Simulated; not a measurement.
# GeNO+ (triplet): correlated methods under varied settings

What do other methods and options give for GeNO+ (triplet) at this geometry, and how long do they take?

Method: the settings change from run to run; program: unnamed code, Gaussian basis.

31 further runs of the same task are left out: 1 for a known fault of the program, 19 that didn't finish, 11 set aside as unsound or not needed.

### 1 The geometry

The geometry is a PBE0/def2-TZVP stationary point (not a proven minimum) of the parent state, kept for this charge and spin. No spin-orbit coupling is included. The filled d shell of Ge may be among the frozen orbitals whatever the setting's name suggests; the logs give the count.

3 atoms, charge 1, spin multiplicity 3.

Atoms are counted from 1 here; the program's logs count them from 0.

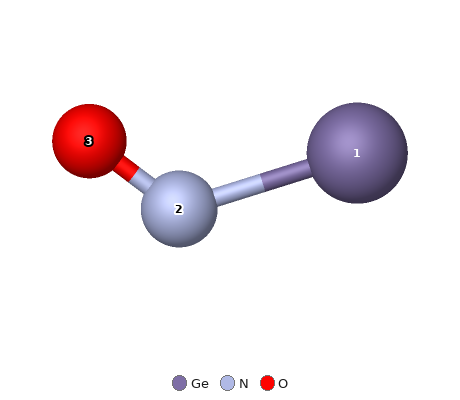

The geometry (germanium purple, nitrogen light blue, oxygen red); atoms are numbered from 1 in the order of the file.

### 2 CCSDT on ROHF/STO-3G

in.yaml

```yaml
crystal:
  periodic: [false, false, false]
  atoms:
    - {symbol: Ge, position_ang: [0.000000, -0.030940, 0.697355]}
    - {symbol: N, position_ang: [0.000000, 0.477061, -1.200315]}
    - {symbol: O, position_ang: [0.000000, -0.277170, -2.115293]}
basis:
  gaussian: {orbitals: STO-3G}
total_charge: 1
magnetization: {spin_polarized: false, initial_magnetization: 2}
correlation: {method: ccsdt, electrons: outside_noble_gas, diis_vectors: 2}
output: {forces: true}
```

On the command line:

```console
> dft run in.yaml --threads 1 --pin off --events-out ev --progress --plain --max-ram 2393MiB
```

Standard output, cut to the lines that bear on the results:

```text
Functional definition: HF
  name "HF"
  cite "Fock, Z. Phys. 61, 126 (1930) doi:10.1007/BF01340294"
  parent pbe
[...]
389 factors; integrals over basis functions are off by at most 5.4e-8 eV
[...]
mean field -59294.60318245 eV, -2179.0364756296 hartree, gradient 1.2e-6 eV, S^2 2.000000; 19 other end points of the search recorded, 0 dependent functions left out
[...]
determinant -59294.60318245 eV, -2179.0364756296 hartree, with singles and doubles -59299.55156635 eV, -2179.2183253835 hartree
determinant -59293.91907107 eV, -2179.0113350000 hartree, with singles and doubles -59298.79210166 eV, -2179.1904155710 hartree
determinant -59293.34538034 eV, -2178.9902522543 hartree, with singles and doubles -59298.11483641 eV, -2179.1655265322 hartree
determinant -59288.88632960 eV, -2178.8263851623 hartree, with singles and doubles -59295.50144842 eV, -2179.0694862952 hartree
16 core orbitals not correlated, not the lowest: weight in the atoms' cores, before any rotation towards them, 0.891 or more for the frozen orbitals, at most 0.078 for the correlated occupied ones
reference -59294.60318245 eV, -2179.0364756296 hartree; 8, 6 occupied and 4, 6 virtual orbitals, 389 factors
second order -4.22715545 eV of doubles, -0.03643389 eV of singles
cycle   1  -4.42007372 eV  change   -3.5e-1 eV  update   1.2e-1
[...]
cycle   5  -5.21922483 eV  change    4.1e-7 eV  update   1.4e-7
WARN: these amplitudes may be one of several solutions (largest doubles amplitude 0.18, level shift 1.14 eV)
[...]
Total energy: -59299.82240729 eV, -2179.2282786046 hartree
Atom 0 at     0.000000    -0.030940     0.697355 Å, force    -0.000000     0.750001    -0.552979 eV/Å
Atom 1 at     0.000000     0.477061    -1.200315 Å, force     0.000000     4.056859     7.898887 eV/Å
Atom 2 at     0.000000    -0.277170    -2.115293 Å, force    -0.000000    -4.806860    -7.345908 eV/Å
Dipole moment:    -0.000000    -0.033744     0.086386 e Å
```

Run time: 64 s. Hardware: 1 thread of Intel Xeon at 2.50GHz, shared host.

From the report: correlation -5.2192 eV; T1 0.053; largest double amplitude 0.18. The report flags that the cluster equations may have other roots.

### 3 CASSCF(16,9)/STO-3G

Changes to in.yaml since step 2:

```diff
@@ -10,3 +10,3 @@
 magnetization: {spin_polarized: false, initial_magnetization: 2}
-correlation: {method: ccsdt, electrons: outside_noble_gas, diis_vectors: 2}
-output: {forces: true}
+correlation: {active_space: {window: {electrons: 16, orbitals: 9}}}
+accuracy: high
```

Launched as before.

Standard output, cut to the lines that bear on the results:

```text
Functional definition: HF
  name "HF"
  cite "Fock, Z. Phys. 61, 126 (1930) doi:10.1007/BF01340294"
  parent pbe
[...]
398 factors; integrals over basis functions are off by at most 6.5e-9 eV
[...]
mean field -59294.60318250 eV, -2179.0364756312 hartree, gradient 2.2e-8 eV, S^2 2.000000; 19 other end points of the search recorded, 0 dependent functions left out
reference -59294.60318250 eV, -2179.0364756312 hartree; 24, 22 occupied and 4, 6 virtual orbitals, 398 factors
state -59295.28296361 eV, -2179.0614571262 hartree
Total energy: -59295.28296361 eV, -2179.0614571262 hartree
```

It took 33 s on 1 thread of Intel Xeon at 2.50GHz, shared host.

From the report: 81 determinants; active occupations 2.00, 2.00, 2.00, 2.00, 2.00, 1.96, 1.96, 1.04, 1.04.

### 4 MP2 on ROHF/def2-SVP

Changes to in.yaml since step 3:

```diff
@@ -7,6 +7,7 @@
 basis:
-  gaussian: {orbitals: STO-3G}
+  gaussian: {orbitals: def2-SVP}
 total_charge: 1
 magnetization: {spin_polarized: false, initial_magnetization: 2}
-correlation: {active_space: {window: {electrons: 16, orbitals: 9}}}
-accuracy: high
+correlation: {method: mp2, electrons: outside_noble_gas}
+scf: {lower_state_search: full}
+output: {forces: true}
```

Same command.

Standard output, cut to the lines that bear on the results:

```text
Functional definition: HF
  name "HF"
  cite "Fock, Z. Phys. 61, 126 (1930) doi:10.1007/BF01340294"
  parent pbe
[...]
586 factors; integrals over basis functions are off by at most 1.1e-3 eV
[...]
mean field -59971.53103194 eV, -2203.9131152600 hartree, gradient 2.6e-6 eV, S^2 2.000000; 19 other end points of the search recorded, 0 dependent functions left out
[...]
16 core orbitals not correlated: weight in the atoms' cores, before any rotation towards them, 0.998 or more for the frozen orbitals, at most 0.001 for the correlated occupied ones
reference -59971.53103194 eV, -2203.9131152600 hartree; 8, 6 occupied and 36, 38 virtual orbitals, 586 factors
second order -10.69304587 eV of doubles, -0.21760114 eV of singles
[...]
Total energy: -59982.44167895 eV, -2204.3140741422 hartree
Atom 0 at     0.000000    -0.030940     0.697355 Å, force    -0.000000     0.479823    -0.063623 eV/Å
Atom 1 at     0.000000     0.477061    -1.200315 Å, force    -0.000000    -2.623919    -1.373041 eV/Å
Atom 2 at     0.000000    -0.277170    -2.115293 Å, force     0.000000     2.144096     1.436664 eV/Å
Dipole moment:    -0.000000     0.001832     0.398848 e Å
```

It took 54 s on 1 thread of Intel Xeon at 2.50GHz, shared host.

### 5 MP2 on UHF/cc-pVDZ

in.yaml

```yaml
crystal:
  periodic: [false, false, false]
  atoms:
    - {symbol: Ge, position_ang: [0.000000, -0.030940, 0.697355]}
    - {symbol: N, position_ang: [0.000000, 0.477061, -1.200315]}
    - {symbol: O, position_ang: [0.000000, -0.277170, -2.115293]}
basis:
  gaussian: {orbitals: cc-pVDZ}
total_charge: 1
magnetization: {spin_polarized: true, initial_magnetization: 2}
correlation: {method: mp2, electrons: valence}
output: {forces: true}
```

Same command.

Standard output, cut to the lines that bear on the results:

```text
Functional definition: HF
  name "HF"
  cite "Fock, Z. Phys. 61, 126 (1930) doi:10.1007/BF01340294"
  parent pbe
[...]
596 factors; integrals over basis functions are off by at most 9.4e-4 eV
[...]
mean field -59981.50549745 eV, -2204.2796701065 hartree, gradient 2.3e-6 eV, S^2 2.053661; 11 other end points of the search recorded, 0 dependent functions left out
11 core orbitals not correlated: weight in the atoms' cores, before any rotation towards them, 1.000 or more for the frozen orbitals, at most 0.000 for the correlated occupied ones
reference -59981.50549745 eV, -2204.2796701065 hartree; 13, 11 occupied and 31, 33 virtual orbitals, 596 factors
second order -10.79219887 eV of doubles, -0.00000000 eV of singles
[...]
Total energy: -59992.29769631 eV, -2204.6762760997 hartree
Atom 0 at     0.000000    -0.030940     0.697355 Å, force    -0.000000    -0.625879     3.905102 eV/Å
Atom 1 at     0.000000     0.477061    -1.200315 Å, force     0.000000    -5.801847   -10.647258 eV/Å
Atom 2 at     0.000000    -0.277170    -2.115293 Å, force    -0.000000     6.427726     6.742156 eV/Å
Dipole moment:     0.000000     0.122614    -0.802029 e Å
```

It took 31 s on 1 thread of Intel Xeon at 2.50GHz, shared host.

From the report: ⟨S²⟩ of the determinant 2.054 (pure triplet: 2.00).

### 6 HF/6-31G

Changes to in.yaml since step 5:

```diff
@@ -7,6 +7,7 @@
 basis:
-  gaussian: {orbitals: cc-pVDZ}
+  gaussian: {orbitals: 6-31G}
 total_charge: 1
 magnetization: {spin_polarized: true, initial_magnetization: 2}
-correlation: {method: mp2, electrons: valence}
-output: {forces: true}
+hamiltonian: {xc: hf}
+scf: {lower_state_search: full}
+output: {orbitals: {seedname: orbitals}}
```

The command is unchanged.

Standard output, cut to the lines that bear on the results:

```text
Functional definition: HF
  name "HF"
  cite "Fock, Z. Phys. 61, 126 (1930) doi:10.1007/BF01340294"
  parent pbe
[...]
462 factors; integrals over basis functions are off by at most 5.6e-4 eV
[...]
mean field -59971.09157719 eV, -2203.8969655958 hartree, gradient 2.3e-5 eV, S^2 2.041114; 9 other end points of the search recorded, 0 dependent functions left out
reference -59971.09157719 eV, -2203.8969655958 hartree; 24, 22 occupied and 23, 25 virtual orbitals, 462 factors
Total energy: -59971.09157719 eV, -2203.8969655958 hartree
```

Wall time 21 s (1 thread of Intel Xeon at 2.50GHz, shared host).

From the report: ⟨S²⟩ of the determinant 2.041 (pure triplet: 2.00).

### 7 CCSD(T)/def2-SVP

in.yaml

```yaml
crystal:
  periodic: [false, false, false]
  atoms:
    - {symbol: Ge, position_ang: [0.000000, -0.030940, 0.697355]}
    - {symbol: N, position_ang: [0.000000, 0.477061, -1.200315]}
    - {symbol: O, position_ang: [0.000000, -0.277170, -2.115293]}
basis:
  gaussian: {orbitals: def2-SVP}
total_charge: 1
magnetization: {spin_polarized: true, initial_magnetization: 2}
hamiltonian: {xc: {name: r2SCAN}, pseudopotentials: {relativity: scalar}}
correlation: {method: ccsd_t, electrons: outside_noble_gas}
output: {forces: true}
```

Launched as before.

Standard output, cut to the lines that bear on the results:

```text
Functional definition: r2SCAN
  name "r2SCAN"
  cite "Furness, Kaplan, Ning, Perdew & Sun, J. Phys. Chem. Lett. 11, 8208 (2020) doi:10.1021/acs.jpclett.0c02405"
  cite "Furness, Kaplan, Ning, Perdew & Sun, J. Phys. Chem. Lett. 11, 9248 (2020) doi:10.1021/acs.jpclett.0c03077"
  parent r2scan
[...]
583 factors; integrals over basis functions are off by at most 1.1e-3 eV
[...]
mean field -60500.63950803 eV, -2223.3574931137 hartree, gradient 6.2e-6 eV, S^2 2.010889; 4 other end points of the search recorded, 0 dependent functions left out
16 core orbitals not correlated: weight in the atoms' cores, before any rotation towards them, 0.997 or more for the frozen orbitals, at most 0.003 for the correlated occupied ones
reference -60439.29517540 eV, -2221.1031304703 hartree; 8, 6 occupied and 36, 38 virtual orbitals, 583 factors
second order -11.61430969 eV of doubles, -0.49495917 eV of singles
cycle   1  -10.97501665 eV  change    7.9e-1 eV  update   1.3e-1
[...]
cycle  19  -11.62062390 eV  change   -1.4e-6 eV  update   7.6e-7
perturbative correction -0.56462726 eV, -0.0207496690 hartree
WARN: these amplitudes may be one of several solutions (largest doubles amplitude 0.08, level shift 0.97 eV)
[...]
Total energy: -60451.48042656 eV, -2221.5509301910 hartree
Relativity: scalar
Atom 0 at     0.000000    -0.030940     0.697355 Å, force    -0.000000     0.405362     0.080536 eV/Å
Atom 1 at     0.000000     0.477061    -1.200315 Å, force    -0.000000    -1.454973    -0.279700 eV/Å
Atom 2 at     0.000000    -0.277170    -2.115293 Å, force     0.000000     1.049611     0.199164 eV/Å
Dipole moment:    -0.000000    -0.072942     0.375662 e Å
```

It took 43 s on 1 thread of Intel Xeon at 2.50GHz, shared host.

From the report: ⟨S²⟩ of the determinant 2.011 (pure triplet: 2.00); correlation -12.1853 eV; T1 0.023; largest double amplitude 0.08. The orbitals are Kohn-Sham ones, so correlation energy and T1 don't compare with those on Hartree-Fock orbitals. The report flags that the cluster equations may have other roots.

### 8 CCSD(T)/cc-pVDZ

in.yaml

```yaml
crystal:
  periodic: [false, false, false]
  atoms:
    - {symbol: Ge, position_ang: [0.000000, -0.030940, 0.697355]}
    - {symbol: N, position_ang: [0.000000, 0.477061, -1.200315]}
    - {symbol: O, position_ang: [0.000000, -0.277170, -2.115293]}
basis:
  gaussian: {orbitals: cc-pVDZ}
total_charge: 1
magnetization: {spin_polarized: false, initial_magnetization: 2}
hamiltonian: {xc: {name: PBE0}}
correlation: {method: ccsd_t, electrons: valence}
scf: {lower_state_search: off}
output: {forces: true}
```

The command is unchanged.

Standard output, cut to the lines that bear on the results:

```text
Functional definition: PBE0
  name "PBE0"
  cite "Adamo & Barone, J. Chem. Phys. 110, 6158 (1999) doi:10.1063/1.478522"
  cite "Perdew, Burke & Ernzerhof, Phys. Rev. Lett. 77, 3865 (1996) doi:10.1103/PhysRevLett.77.3865"
  parent pbe
[...]
596 factors; integrals over basis functions are off by at most 9.4e-4 eV
[...]
mean field -60032.49555837 eV, -2206.1535202830 hartree, gradient 6.1e-7 eV, S^2 2.000000; 0 other end points of the search recorded, 0 dependent functions left out
11 core orbitals not correlated: weight in the atoms' cores, before any rotation towards them, 1.000 or more for the frozen orbitals, at most 0.000 for the correlated occupied ones
reference -59980.54373103 eV, -2204.2443258426 hartree; 13, 11 occupied and 31, 33 virtual orbitals, 596 factors
second order -12.11443673 eV of doubles, -0.59553996 eV of singles
cycle   1  -11.54559688 eV  change    8.7e-1 eV  update   1.3e-1
[...]
cycle  20  -12.20920443 eV  change    1.8e-7 eV  update   3.2e-7
perturbative correction -0.59001987 eV, -0.0216828302 hartree
WARN: these amplitudes may be one of several solutions (largest doubles amplitude 0.08, level shift 0.83 eV)
[...]
Total energy: -59993.34295533 eV, -2204.7146886599 hartree
Atom 0 at     0.000000    -0.030940     0.697355 Å, force    -0.000000     0.335523     0.288521 eV/Å
Atom 1 at     0.000000     0.477061    -1.200315 Å, force     0.000000    -1.067222    -0.137652 eV/Å
Atom 2 at     0.000000    -0.277170    -2.115293 Å, force    -0.000000     0.731699    -0.150869 eV/Å
Dipole moment:     0.000000    -0.067950     0.329445 e Å
Checks for a lower state left out: starts, cluster_reference, orbital_swaps, neighbouring_geometries, increment
```

It took 46 s on 1 thread of Intel Xeon at 2.50GHz, shared host.

From the report: correlation -12.7992 eV; T1 0.018; largest double amplitude 0.08. The orbitals are Kohn-Sham ones, so correlation energy and T1 don't compare with those on Hartree-Fock orbitals. The report flags that the cluster equations may have other roots.

### 9 The runs in one table

 † marks a result that the program doubts.

```csv
level,correlated,functions,energy (eV),time
CCSDT on ROHF/STO-3G †,outside noble gas,28,-59299.8224,64 s
"CASSCF(16,9)/STO-3G",,28,-59295.2830,33 s
MP2 on ROHF/def2-SVP,outside noble gas,60,-59982.4417,54 s
MP2 on UHF/cc-pVDZ,valence,55,-59992.2977,31 s
HF/6-31G,,47,-59971.0916,21 s
"CCSD(T)/def2-SVP (on r2SCAN orbitals, relativity set) †",outside noble gas,60,-60451.4804,43 s
CCSD(T)/cc-pVDZ (on PBE0 orbitals) †,valence,55,-59993.3430,46 s
```

### 10 Outcome

| quantity | value |
| --- | --- |
| runs | 7 |
| quickest | HF/6-31G, 21 s |
| slowest | CCSDT on ROHF/STO-3G †, 64 s |

Total energies in different bases, with other cores or another treatment of relativity can't be set against each other. CCSDT on ROHF/STO-3G † took 3 times as long as HF/6-31G; the jobs differ in more than the method.
